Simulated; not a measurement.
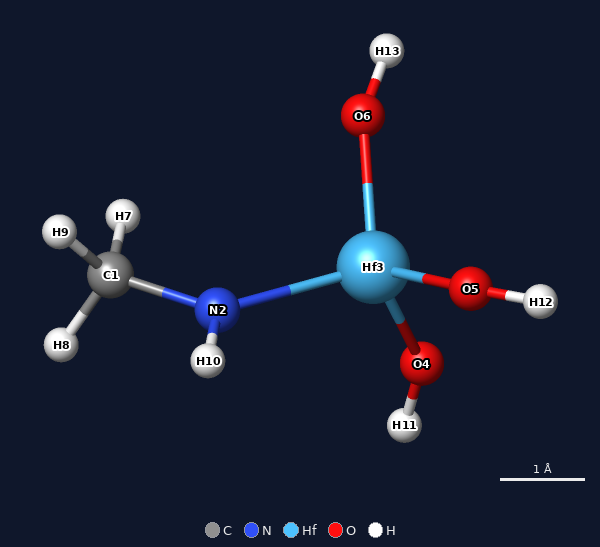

*The input geometry (ball-and-stick view, seen at a tilt; atoms are numbered from 1 in the order of the input). Sticks mark near contacts.*

Bond lengths as drawn: C–H 1.09 to 1.10 Å, C–N 1.45 Å, Hf–N 2.04 Å, Hf–O 1.94 to 1.95 Å, H–N 1.01 Å and H–O 0.95 Å.

**Molecular dynamics of CH$_{7}$HfNO$_{3}$**

The run: molecular dynamics of CH$_{7}$HfNO$_{3}$, SMILES C[NH][Hf]([OH])([OH])[OH]. Method and program: RKS BLYP/def2-SVP.

The geometry comes from this level: PBE0-D4/def2-TZVP. Figures and captions count atoms from 1; the log counts them from 0 in places.

The input:
```yaml
crystal:
  periodic: [false, false, false]
  atoms:
    - {symbol: C, position_ang: [1.151938, -1.416396, 1.086056]}
    - {symbol: N, position_ang: [0.940887, -0.621182, -0.105015]}
    - {symbol: Hf, position_ang: [-0.531503, 0.733104, -0.486597]}
    - {symbol: O, position_ang: [-2.121118, -0.148746, -1.183636]}
    - {symbol: O, position_ang: [0.177150, 1.928865, -1.837262]}
    - {symbol: O, position_ang: [-0.980480, 1.552947, 1.212634]}
    - {symbol: H, position_ang: [0.392188, -1.176579, 1.835363]}
    - {symbol: H, position_ang: [1.084224, -2.494813, 0.892205]}
    - {symbol: H, position_ang: [2.126432, -1.222106, 1.551550]}
    - {symbol: H, position_ang: [1.666877, -0.786023, -0.790109]}
    - {symbol: H, position_ang: [-2.523622, -0.970511, -1.447042]}
    - {symbol: H, position_ang: [0.117823, 2.556042, -2.549895]}
    - {symbol: H, position_ang: [-1.500796, 2.065398, 1.821748]}
basis:
  gaussian: {orbitals: def2-SVP}
hamiltonian: {xc: {name: BLYP}}
md: {timestep: 1 fs, n_steps: 50, ensemble: nvt_langevin, temperature: 300, initial_velocities: maxwell_boltzmann, friction: 0.01, seed: 887}
```

Hardware: 4 threads of Arm Neoverse V2, 23 GiB of memory available, shared host.

Run as:
```bash
dft run in.yaml --threads 4 --pin off --events-out ev --progress --plain --max-ram 11315MiB
```

Output:
```
Functional definition: BLYP
  name "BLYP"
  cite "Becke, Phys. Rev. A 38, 3098 (1988) doi:10.1103/PhysRevA.38.3098"
  cite "Lee, Yang & Parr, Phys. Rev. B 37, 785 (1988) doi:10.1103/PhysRevB.37.785"
  parameter beta = 0.0042
  parameter a = 0.04918
  parameter b = 0.132
  parameter c = 0.2533
  parameter d = 0.349
  exchange = b88_x(beta = beta)
  correlation = lyp_c(a = a, b = b, c = c, d = d)
1479 factors; their error is unknown
mean field evaluation 1: about -10055.6970 eV, gradient 1.3e2 eV
mean field evaluation 2: about -9855.8211 eV, gradient 3.0e2 eV
mean field evaluation 4: about -10084.3426 eV, gradient 2.2e1 eV
mean field evaluation 8: about -10085.5717 eV, gradient 2.3e-1 eV
mean field evaluation 16: about -10085.4856 eV, gradient 8.7e-4 eV
mean field -10085.48558123 eV, -370.6347589227 hartree, gradient 4.2e-5 eV, S^2 0.000000; 0 other end points of the search recorded, 0 dependent functions left out
the calculation of the forces begins
reference -10085.48604878 eV, -370.6347761047 hartree; 28, 28 occupied and 109, 109 virtual orbitals, 1479 factors
md step     0: t =     0.00 fs  T =   276.9 K  F+E_penalty+E_count = -10085.48558123 eV  E_kin = 0.465336 eV  (32 SCF iters)
these checks for a lower state are left out or cut short: starts, cluster_reference, orbital_swaps, neighbouring_geometries, increment
1479 factors; their error is unknown
mean field -10085.45226729 eV, -370.6335346579 hartree, gradient 2.5e-5 eV, S^2 0.000000; 0 other end points of the search recorded, 0 dependent functions left out
the calculation of the forces begins
reference -10085.45273487 eV, -370.6335518412 hartree; 28, 28 occupied and 109, 109 virtual orbitals, 1479 factors
md step     1: t =     1.00 fs  T =   256.6 K  F+E_penalty+E_count = -10085.45226729 eV  E_kin = 0.431192 eV  (31 SCF iters)
[... from here on the SCF iterations and repeated set-up lines of each step are left out, up to the last step ...]
md step     2: t =     2.00 fs  T =   232.1 K  F+E_penalty+E_count = -10085.44100454 eV  E_kin = 0.389983 eV  (31 SCF iters)
md step     3: t =     3.00 fs  T =   242.2 K  F+E_penalty+E_count = -10085.44338064 eV  E_kin = 0.406928 eV  (31 SCF iters)
md step     4: t =     4.00 fs  T =   231.8 K  F+E_penalty+E_count = -10085.42213570 eV  E_kin = 0.389505 eV  (33 SCF iters)
md step     5: t =     5.00 fs  T =   205.5 K  F+E_penalty+E_count = -10085.39341212 eV  E_kin = 0.345394 eV  (32 SCF iters)
md step     6: t =     6.00 fs  T =   203.1 K  F+E_penalty+E_count = -10085.39078953 eV  E_kin = 0.341236 eV  (33 SCF iters)
md step     7: t =     7.00 fs  T =   214.0 K  F+E_penalty+E_count = -10085.40132291 eV  E_kin = 0.359608 eV  (32 SCF iters)
md step     8: t =     8.00 fs  T =   226.6 K  F+E_penalty+E_count = -10085.40600110 eV  E_kin = 0.380798 eV  (33 SCF iters)
md step     9: t =     9.00 fs  T =   221.5 K  F+E_penalty+E_count = -10085.42033327 eV  E_kin = 0.372158 eV  (33 SCF iters)
md step    10: t =    10.00 fs  T =   245.9 K  F+E_penalty+E_count = -10085.45327475 eV  E_kin = 0.413167 eV  (32 SCF iters)
md step    11: t =    11.00 fs  T =   244.8 K  F+E_penalty+E_count = -10085.46695140 eV  E_kin = 0.411302 eV  (33 SCF iters)
md step    12: t =    12.00 fs  T =   233.9 K  F+E_penalty+E_count = -10085.43855507 eV  E_kin = 0.392958 eV  (32 SCF iters)
md step    13: t =    13.00 fs  T =   215.3 K  F+E_penalty+E_count = -10085.40673845 eV  E_kin = 0.361748 eV  (32 SCF iters)
md step    14: t =    14.00 fs  T =   214.4 K  F+E_penalty+E_count = -10085.40774530 eV  E_kin = 0.360287 eV  (32 SCF iters)
md step    15: t =    15.00 fs  T =   230.0 K  F+E_penalty+E_count = -10085.42061087 eV  E_kin = 0.386505 eV  (32 SCF iters)
md step    16: t =    16.00 fs  T =   218.7 K  F+E_penalty+E_count = -10085.41747786 eV  E_kin = 0.367418 eV  (32 SCF iters)
md step    17: t =    17.00 fs  T =   198.8 K  F+E_penalty+E_count = -10085.38832541 eV  E_kin = 0.333979 eV  (33 SCF iters)
md step    18: t =    18.00 fs  T =   172.8 K  F+E_penalty+E_count = -10085.35023390 eV  E_kin = 0.290361 eV  (33 SCF iters)
md step    19: t =    19.00 fs  T =   173.0 K  F+E_penalty+E_count = -10085.33626242 eV  E_kin = 0.290766 eV  (33 SCF iters)
md step    20: t =    20.00 fs  T =   196.4 K  F+E_penalty+E_count = -10085.35614098 eV  E_kin = 0.330056 eV  (33 SCF iters)
md step    21: t =    21.00 fs  T =   217.1 K  F+E_penalty+E_count = -10085.37046959 eV  E_kin = 0.364766 eV  (33 SCF iters)
md step    22: t =    22.00 fs  T =   203.9 K  F+E_penalty+E_count = -10085.34088356 eV  E_kin = 0.342591 eV  (32 SCF iters)
md step    23: t =    23.00 fs  T =   190.6 K  F+E_penalty+E_count = -10085.29826797 eV  E_kin = 0.320312 eV  (32 SCF iters)
md step    24: t =    24.00 fs  T =   211.4 K  F+E_penalty+E_count = -10085.28767518 eV  E_kin = 0.355213 eV  (33 SCF iters)
md step    25: t =    25.00 fs  T =   228.4 K  F+E_penalty+E_count = -10085.30614734 eV  E_kin = 0.383740 eV  (32 SCF iters)
md step    26: t =    26.00 fs  T =   222.4 K  F+E_penalty+E_count = -10085.31284355 eV  E_kin = 0.373679 eV  (32 SCF iters)
md step    27: t =    27.00 fs  T =   179.1 K  F+E_penalty+E_count = -10085.28577789 eV  E_kin = 0.300970 eV  (33 SCF iters)
md step    28: t =    28.00 fs  T =   168.9 K  F+E_penalty+E_count = -10085.25028200 eV  E_kin = 0.283823 eV  (33 SCF iters)
md step    29: t =    29.00 fs  T =   162.2 K  F+E_penalty+E_count = -10085.23461978 eV  E_kin = 0.272631 eV  (32 SCF iters)
md step    30: t =    30.00 fs  T =   157.1 K  F+E_penalty+E_count = -10085.23754601 eV  E_kin = 0.264065 eV  (32 SCF iters)
md step    31: t =    31.00 fs  T =   152.9 K  F+E_penalty+E_count = -10085.23937733 eV  E_kin = 0.256992 eV  (33 SCF iters)
md step    32: t =    32.00 fs  T =   143.4 K  F+E_penalty+E_count = -10085.23685965 eV  E_kin = 0.240955 eV  (34 SCF iters)
md step    33: t =    33.00 fs  T =   151.8 K  F+E_penalty+E_count = -10085.23501174 eV  E_kin = 0.255122 eV  (34 SCF iters)
md step    34: t =    34.00 fs  T =   144.6 K  F+E_penalty+E_count = -10085.22178748 eV  E_kin = 0.243030 eV  (34 SCF iters)
md step    35: t =    35.00 fs  T =   134.0 K  F+E_penalty+E_count = -10085.21492005 eV  E_kin = 0.225168 eV  (32 SCF iters)
md step    36: t =    36.00 fs  T =   144.0 K  F+E_penalty+E_count = -10085.22985602 eV  E_kin = 0.242024 eV  (33 SCF iters)
md step    37: t =    37.00 fs  T =   155.1 K  F+E_penalty+E_count = -10085.24775506 eV  E_kin = 0.260674 eV  (34 SCF iters)
md step    38: t =    38.00 fs  T =   158.6 K  F+E_penalty+E_count = -10085.24907294 eV  E_kin = 0.266502 eV  (34 SCF iters)
md step    39: t =    39.00 fs  T =   146.9 K  F+E_penalty+E_count = -10085.24689966 eV  E_kin = 0.246795 eV  (33 SCF iters)
md step    40: t =    40.00 fs  T =   152.5 K  F+E_penalty+E_count = -10085.25557896 eV  E_kin = 0.256174 eV  (55 SCF iters)
md step    41: t =    41.00 fs  T =   158.2 K  F+E_penalty+E_count = -10085.26760436 eV  E_kin = 0.265774 eV  (34 SCF iters)
md step    42: t =    42.00 fs  T =   189.0 K  F+E_penalty+E_count = -10085.28482975 eV  E_kin = 0.317660 eV  (34 SCF iters)
md step    43: t =    43.00 fs  T =   223.2 K  F+E_penalty+E_count = -10085.30837359 eV  E_kin = 0.375064 eV  (34 SCF iters)
md step    44: t =    44.00 fs  T =   230.3 K  F+E_penalty+E_count = -10085.33256247 eV  E_kin = 0.387007 eV  (32 SCF iters)
md step    45: t =    45.00 fs  T =   252.1 K  F+E_penalty+E_count = -10085.33566892 eV  E_kin = 0.423703 eV  (33 SCF iters)
md step    46: t =    46.00 fs  T =   236.2 K  F+E_penalty+E_count = -10085.30645294 eV  E_kin = 0.396836 eV  (32 SCF iters)
md step    47: t =    47.00 fs  T =   234.5 K  F+E_penalty+E_count = -10085.28743296 eV  E_kin = 0.394005 eV  (32 SCF iters)
md step    48: t =    48.00 fs  T =   229.9 K  F+E_penalty+E_count = -10085.30115951 eV  E_kin = 0.386239 eV  (33 SCF iters)
md step    49: t =    49.00 fs  T =   242.7 K  F+E_penalty+E_count = -10085.31988572 eV  E_kin = 0.407757 eV  (34 SCF iters)
these checks for a lower state are left out or cut short: starts, cluster_reference, orbital_swaps, neighbouring_geometries, increment
1479 factors; their error is unknown
mean field -10085.30688521 eV, -370.6281919649 hartree, gradient 7.4e-6 eV, S^2 0.000000; 0 other end points of the search recorded, 0 dependent functions left out
the calculation of the forces begins
reference -10085.30735516 eV, -370.6282092354 hartree; 28, 28 occupied and 109, 109 virtual orbitals, 1479 factors
1479 factors; their error is unknown
mean field -10085.30688521 eV, -370.6281919649 hartree, gradient 2.0e-5 eV, S^2 0.000000; 1 other end points of the search recorded, 0 dependent functions left out
the calculation of the forces begins
reference -10085.30735516 eV, -370.6282092354 hartree; 28, 28 occupied and 109, 109 virtual orbitals, 1479 factors
md step    50: t =    50.00 fs  T =   239.5 K  F+E_penalty+E_count = -10085.30688521 eV  E_kin = 0.402455 eV  (33 SCF iters)
```

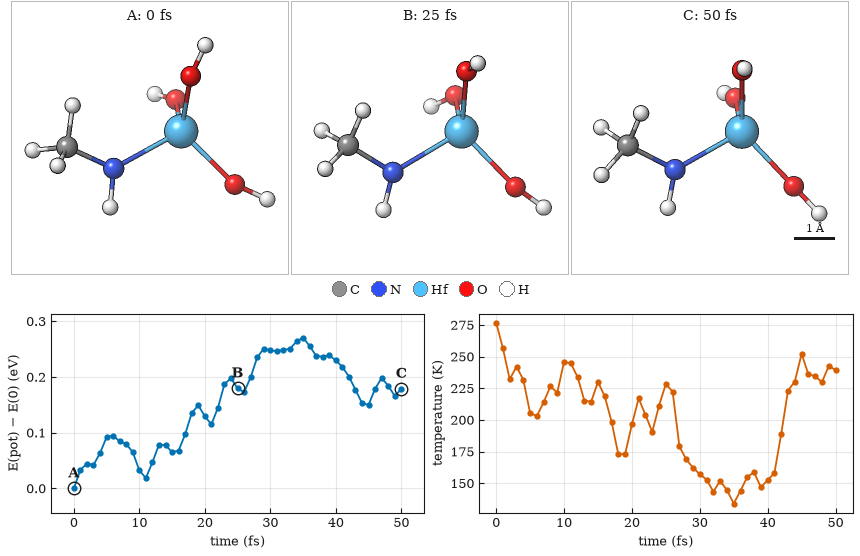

*Frames of the molecular dynamics (ball-and-stick, seen at a tilt) above the curves, on which the letters mark them.*

The trajectory kept here has 51 frames over 50 fs. The temperature starts at 277 K, ranges from 134 to 277 K and averages 186 K over the second half. The potential energy ends 0.179 eV above its first value. After an unweighted best fit of the last frame on the first, the root-mean-square displacement is 0.38 Å, and H13 has moved furthest (0.66 Å).

```
Total energy: -10085.30735516 eV, -370.6282092354 hartree
Atom 0 at     1.203118    -1.450205     1.029574 Å, force    -0.156857    -0.449777    -0.961230 eV/Å
Atom 1 at     0.995476    -0.592948    -0.200050 Å, force     0.987211    -0.839737     0.771721 eV/Å
Atom 2 at    -0.524206     0.727299    -0.481813 Å, force    -0.689044    -0.171376     0.368701 eV/Å
Atom 3 at    -2.094970    -0.176783    -1.180466 Å, force    -0.635603    -0.530897    -0.517087 eV/Å
Atom 4 at     0.172382     1.971666    -1.788234 Å, force     0.154144     0.243134    -0.049173 eV/Å
Atom 5 at    -1.108096     1.163153     1.373473 Å, force     0.409513     0.283214     0.115160 eV/Å
Atom 6 at     0.824041    -0.898840     1.927643 Å, force     0.386506    -0.286254    -0.204330 eV/Å
Atom 7 at     0.614620    -2.410802     0.946843 Å, force     0.064864     0.367258     0.165359 eV/Å
Atom 8 at     2.271016    -1.820452     1.145492 Å, force    -0.546065     0.694813     0.103872 eV/Å
Atom 9 at     1.667453    -0.832084    -0.952672 Å, force    -0.230746     0.015862     0.313583 eV/Å
Atom 10 at    -2.621061    -0.810390    -1.704764 Å, force     0.274858     0.279974     0.245282 eV/Å
Atom 11 at     0.523692     2.584282    -2.432466 Å, force     0.147473     0.381915    -0.347882 eV/Å
Atom 12 at    -0.632314     1.613823     2.095933 Å, force    -0.166254     0.011873    -0.003977 eV/Å
Dipole moment:     0.367687     0.037084    -0.218017 e Å
```

Trajectory as extended XYZ (Å, eV, eV/Å), 8 of the 51 frames kept, from step=0 to step=50:
```
13
Properties=species:S:1:pos:R:3:forces:R:3 step=0 time_fs=0.0 energy=-10085.48558 temperature=276.9
C     1.1519   -1.4164    1.0861    0.0092   0.0241  -0.0902
N     0.9409   -0.6212   -0.1050   -0.1772   0.0815   0.0691
Hf   -0.5315    0.7331   -0.4866    0.0715   0.1308   0.0241
O    -2.1211   -0.1487   -1.1836   -0.1517   0.3400   0.0003
O     0.1772    1.9289   -1.8373    0.2653  -0.1404   0.1192
O    -0.9805    1.5529    1.2126    0.2520  -0.1543   0.0512
H     0.3922   -1.1766    1.8354   -0.3736   0.0757   0.4075
H     1.0842   -2.4948    0.8922   -0.0119  -0.5998  -0.0271
H     2.1264   -1.2221    1.5515    0.5205   0.0477   0.2986
H     1.6669   -0.7860   -0.7901    0.5161  -0.1225  -0.5127
H    -2.5236   -0.9705   -1.4470   -0.4515  -0.7485  -0.2685
H     0.1178    2.5560   -2.5499   -0.0066   0.5952  -0.6741
H    -1.5008    2.0654    1.8217   -0.4620   0.4706   0.6025
13
Properties=species:S:1:pos:R:3:forces:R:3 step=7 time_fs=7.0 energy=-10085.40132 temperature=214.0
C     1.1234   -1.4065    1.0923    2.0091  -0.2631   0.3644
N     0.9693   -0.6141   -0.1211   -0.4418   0.0764  -0.1584
Hf   -0.5311    0.7344   -0.4897    0.4690   0.2195   0.0726
O    -2.1421   -0.1367   -1.1515   -0.5334  -0.4206  -0.3310
O     0.1920    1.9350   -1.8346    0.1753   0.2454  -0.3398
O    -1.0015    1.4971    1.2186   -0.4143   0.7902   1.2516
H     0.4718   -1.0418    1.9343    0.3072  -0.0716  -0.4553
H     0.9241   -2.5006    0.9452   -0.1042   0.1529   0.0718
H     2.2506   -1.3500    1.4357   -1.5604  -0.1160  -0.0451
H     1.6597   -0.8037   -0.8626    0.0556  -0.1961   0.3096
H    -2.3493   -1.0023   -1.5289   -0.2103  -0.1810  -0.1055
H     0.1402    2.5335   -2.5876    0.0229   0.1602  -0.1816
H    -1.3540    2.0891    1.9150    0.2254  -0.3961  -0.4533
13
Properties=species:S:1:pos:R:3:forces:R:3 step=14 time_fs=14.0 energy=-10085.40775 temperature=214.4
C     1.1391   -1.4295    1.0786   -1.6066  -0.2169  -0.3528
N     0.9832   -0.6078   -0.1508    0.9692  -1.2454   0.0103
Hf   -0.5292    0.7312   -0.4868    0.2589   0.6067  -0.0514
O    -2.1682   -0.1423   -1.1375   -0.2718  -1.2743  -0.6956
O     0.2111    1.9531   -1.8320   -0.0531   0.2062  -0.3422
O    -1.0281    1.4489    1.2552   -0.0471   0.6804   0.9052
H     0.5775   -0.9523    1.9012   -0.1725   0.0968   0.1410
H     0.7251   -2.4889    1.0213    0.2637   0.5421  -0.2171
H     2.1480   -1.5042    1.4404    1.3319  -0.0374   0.1809
H     1.6970   -0.9233   -0.8529   -0.6275   0.4322   0.3859
H    -2.2549   -1.0296   -1.5761   -0.0932   0.8351   0.3735
H     0.1869    2.5070   -2.6320    0.0071  -0.1400   0.2355
H    -1.1113    2.0953    1.9906    0.0410  -0.4856  -0.5732
13
Properties=species:S:1:pos:R:3:forces:R:3 step=21 time_fs=21.0 energy=-10085.37047 temperature=217.1
C     1.1375   -1.4380    1.0760    0.2734   0.6993  -0.4206
N     1.0167   -0.6296   -0.1786    0.0018  -0.2562   0.7673
Hf   -0.5248    0.7312   -0.4803   -0.0139   0.2113  -0.2287
O    -2.1998   -0.1660   -1.1444    0.6483  -0.0270   0.0448
O     0.2260    1.9694   -1.8318   -0.2435  -0.0794   0.0289
O    -1.0543    1.4070    1.3024    0.2779   0.1363  -0.0304
H     0.6227   -0.8985    1.8770   -0.2124   0.2028   0.4461
H     0.6138   -2.3802    0.9570   -0.2340  -1.0024   0.0874
H     2.1783   -1.6467    1.4599   -0.2893   0.2294  -0.4882
H     1.6742   -0.9890   -0.8753    0.0660   0.1329  -0.2767
H    -2.2082   -1.0319   -1.5932   -0.1792   0.0411  -0.0343
H     0.2308    2.5130   -2.6402   -0.0220  -0.1639   0.2754
H    -0.8994    2.0496    2.0175   -0.0732  -0.1242  -0.1711
13
Properties=species:S:1:pos:R:3:forces:R:3 step=29 time_fs=29.0 energy=-10085.23462 temperature=162.2
C     1.1267   -1.4336    1.0534    1.0833  -0.8451   0.1283
N     1.0715   -0.6616   -0.1838   -2.2365   1.6803   0.6409
Hf   -0.5254    0.7300   -0.4769   -0.0183  -0.5867  -0.1703
O    -2.2081   -0.1898   -1.1518    1.0634   0.4131   0.3109
O     0.2230    1.9766   -1.8250   -0.2582  -0.2532   0.2972
O    -1.0874    1.3385    1.3528    0.3310  -0.2701  -0.8306
H     0.7022   -0.8324    1.9097    0.2969  -0.4056  -0.4148
H     0.5504   -2.4099    0.9858    0.2891   0.4020   0.2365
H     2.2286   -1.7165    1.2893   -1.2209   0.2888   0.0787
H     1.6168   -0.9983   -0.9528    0.7838  -0.5520  -0.6458
H    -2.2588   -1.0215   -1.6520   -0.1224  -0.0773  -0.0916
H     0.3151    2.4921   -2.6425   -0.0475  -0.0643   0.1692
H    -0.7135    1.9611    1.9890    0.0564   0.2701   0.2916
13
Properties=species:S:1:pos:R:3:forces:R:3 step=36 time_fs=36.0 energy=-10085.22986 temperature=144.0
C     1.1461   -1.4478    1.0193   -0.1165   0.4681   0.7619
N     1.0788   -0.6511   -0.1845   -1.6788   0.9463  -0.5854
Hf   -0.5244    0.7292   -0.4762   -0.2605  -1.0623  -0.0522
O    -2.1812   -0.2019   -1.1637    1.1249   1.1190   0.7518
O     0.2107    1.9653   -1.8150   -0.0982   0.0065   0.1049
O    -1.1094    1.2762    1.3753    0.4182  -0.0895  -0.7981
H     0.8407   -0.8112    1.8773   -0.2897  -0.1661   0.0671
H     0.5838   -2.4031    1.0959   -0.2822  -0.1001  -0.3354
H     2.1717   -1.6776    1.2508    1.2631  -0.4996   0.2778
H     1.6463   -1.0150   -0.9522    0.1735  -0.0731  -0.1302
H    -2.3577   -0.9864   -1.6783   -0.2175  -0.7210  -0.5072
H     0.3793    2.4883   -2.6141   -0.0514  -0.0399   0.1511
H    -0.6463    1.8901    1.9646    0.0151   0.2118   0.2938
13
Properties=species:S:1:pos:R:3:forces:R:3 step=43 time_fs=43.0 energy=-10085.30837 temperature=223.2
C     1.1796   -1.4596    1.0113    0.4751   0.6821   0.6679
N     1.0360   -0.6176   -0.1950    0.6049  -0.7568  -0.5471
Hf   -0.5242    0.7282   -0.4779   -0.7265  -0.8751   0.1478
O    -2.1485   -0.1959   -1.1754    0.8004   0.7713   0.5226
O     0.1951    1.9588   -1.8009   -0.2433  -0.4203   0.8067
O    -1.1183    1.2176    1.3823    0.8315   0.5628   0.0018
H     0.8647   -0.8275    1.8716   -0.1664  -0.2954   0.1149
H     0.5702   -2.3868    1.0415   -0.0462  -0.1488  -0.1695
H     2.2469   -1.7339    1.2716   -0.4266   0.0726  -0.4391
H     1.6892   -0.9747   -0.9429   -0.7368   0.5346   0.5292
H    -2.4759   -0.9203   -1.7069   -0.2395  -0.5210  -0.3990
H     0.4608    2.5096   -2.5205    0.3158   0.7580  -0.9038
H    -0.6333    1.7971    2.0206   -0.4424  -0.3641  -0.3323
13
Properties=species:S:1:pos:R:3:forces:R:3 step=50 time_fs=50.0 energy=-10085.30688 temperature=239.5
C     1.2031   -1.4502    1.0296   -0.1569  -0.4498  -0.9612
N     0.9955   -0.5929   -0.2001    0.9872  -0.8397   0.7717
Hf   -0.5242    0.7273   -0.4818   -0.6890  -0.1714   0.3687
O    -2.0950   -0.1768   -1.1805   -0.6356  -0.5309  -0.5171
O     0.1724    1.9717   -1.7882    0.1541   0.2431  -0.0492
O    -1.1081    1.1632    1.3735    0.4095   0.2832   0.1152
H     0.8240   -0.8988    1.9276    0.3865  -0.2863  -0.2043
H     0.6146   -2.4108    0.9468    0.0649   0.3673   0.1654
H     2.2710   -1.8205    1.1455   -0.5461   0.6948   0.1039
H     1.6675   -0.8321   -0.9527   -0.2307   0.0159   0.3136
H    -2.6211   -0.8104   -1.7048    0.2749   0.2800   0.2453
H     0.5237    2.5843   -2.4325    0.1475   0.3819  -0.3479
H    -0.6323    1.6138    2.0959   -0.1663   0.0119  -0.0040
```

Results in brief:

```tsv
quantity	value
outcome	finished
mean temperature over the second half	186 K
trajectory	50 steps, 50 fs
ensemble	nvt_langevin
temperature in the input	300 K
time step	1 fs
potential energy (last step)	−10085.3074 eV
SCF solution under orbital rotations (last step)	stable
largest force (length of the vector) (last step)	1.508 eV/Å
dipole moment (last step)	2.06 D
wall time	95 s (CPU time 5.8 min)
peak memory	0.17 GiB
```

Remarks:

So short a trajectory is not equilibrated. The logged temperature at the start can lie below the typed one, since it is counted over all degrees of freedom. The temperature stays far from the 300 K of the thermostat over the second half: the run isn't equilibrated.
